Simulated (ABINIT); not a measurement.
Two runs on CaHClO (P6_3mc).

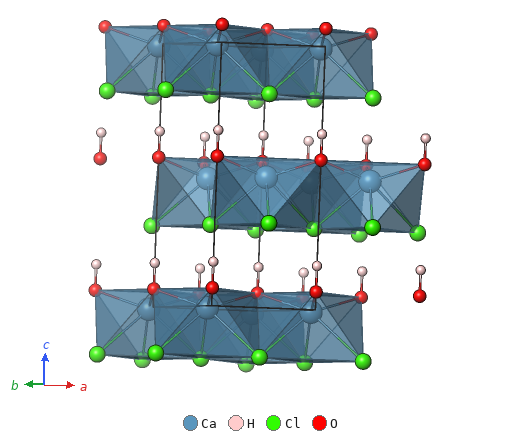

The structure (calcium blue, hydrogen pink, chlorine green, oxygen red). 2×2×1 cells are drawn. Some periodic images of atoms are drawn too.

The structure is hexagonal, space group P6_3mc (No. 186). Conventional cell: a = 3.870 Å, b = 3.870 Å, c = 9.810 Å, α = 90.00°, β = 90.00°, γ = 120.00°. Nearest to Ca lie 3 O at 2.33 Å and 3 H at 2.77 Å and 4 Cl at 2.87 to 3.11 Å. Nearest to H lie 1 O at 0.97 Å. Nearest to Cl lie 3 H at 2.67 Å and 4 Ca at 2.87 to 3.11 Å. Nearest to O lie 1 H at 0.97 Å and 3 Ca at 2.33 Å. Farther neighbours and most contacts between anions are not listed.

```cif
data_structure
_symmetry_space_group_name_H-M 'P 1'
_symmetry_Int_Tables_number 1
_cell_length_a 3.8698
_cell_length_b 3.8698
_cell_length_c 9.8098
_cell_angle_alpha 90.000
_cell_angle_beta 90.000
_cell_angle_gamma 120.000
_cell_volume 127.23
loop_
_atom_site_label
_atom_site_type_symbol
_atom_site_fract_x
_atom_site_fract_y
_atom_site_fract_z
_atom_site_occupancy
Ca1 Ca 0.33333 0.66667 0.00007 1
Ca2 Ca 0.66667 0.33333 0.50007 1
H3 H 0.00000 0.00000 0.16694 1
H4 H 0.00000 0.00000 0.66694 1
Cl5 Cl 0.33333 0.66667 0.31667 1
Cl6 Cl 0.66667 0.33333 0.81667 1
O7 O 0.00000 0.00000 0.06812 1
O8 O 0.00000 0.00000 0.56812 1
```

The cell and positions are those that the Materials Project relaxed with its own functionals (PBE, PBE+U or r2SCAN), kept fixed.

The first (ABINIT, G0W0 on LDA, norm-conserving files, 3×3×1 mesh, 178 bands, screening to 130.6 eV, Godby-Needs plasmon pole) moved the gap on the mesh from 5.07 eV to 7.73 eV.

Question: What gap does the second give (ABINIT, evGW0 on LDA, norm-conserving files, 3×3×1 mesh, 178 bands, screening to 130.6 eV, Godby-Needs plasmon pole, carried to self-consistency)?

8.09 eV, that is +0.36 eV from the first. Updating the levels in G widens the gap a little.

The 3×3×1 mesh is coarse for this cell, which bears on the long-range parts of exchange and screening.

Wall times in the study that this comes from, which may hold more runs than are used here (ABINIT, LDA, CaHClO, 8 atoms, cutoff 36 Ha), on shared hosts:

| run | k-mesh | bands | screening cutoff | frequencies | hardware | runs | wall time |
| --- | --- | --- | --- | --- | --- | --- | --- |
| SCF | 6×6×2 | – | – | – | 8 MPI ranks of Arm Neoverse V2 | 1 | 55 s |
| states at fixed density | 3×3×1 | 194 | – | – | 3 MPI ranks × 2 threads of Arm Neoverse V2 | 1 | 82 s |
| screening | 3×3×1 | 178 | 4.8 Ha | plasmon pole | 8 MPI ranks of Arm Neoverse V2 | 1 | 33 s |
| G0W0 self-energy | 3×3×1 | 178 | 4.8 Ha | plasmon pole | 8 MPI ranks of Arm Neoverse V2 | 1 | 6.8 s |
| evGW0 self-energy, one cycle | 3×3×1 | 178 | 4.8 Ha | plasmon pole | 8 MPI ranks of Arm Neoverse V2 | 4 | 56 to 60 s each |

Each time is that of one step. Some steps read the files of earlier runs, which need not all be listed here.

[Paths, hosts, dates, memory and timing lines, banners, echoed tables and standing remarks are left out of the program output.]

[Logs are printed without paths, hosts, clocks, repeated set-up lines and the standing remarks that a program may print on its own settings, such as how far it seeks lower states.]

[Runs of the session that timed out or met a known fault of the program may be left out.]

[Hosts, paths, dates, database ids (printed as entryN), source tags and the programs' standing remarks are cut or masked in the printed files.]

[G0W0 gaps are taken among the corrected bands and points alone; a level outside them can change the order at an edge.]

[Where the unnamed code stands beside ABINIT at settings called matched, ABINIT's density can come from a denser mesh and the files from another edition; pairs whose starting gaps differed by over 0.03 eV were left out, so agreement reads better than it is.]
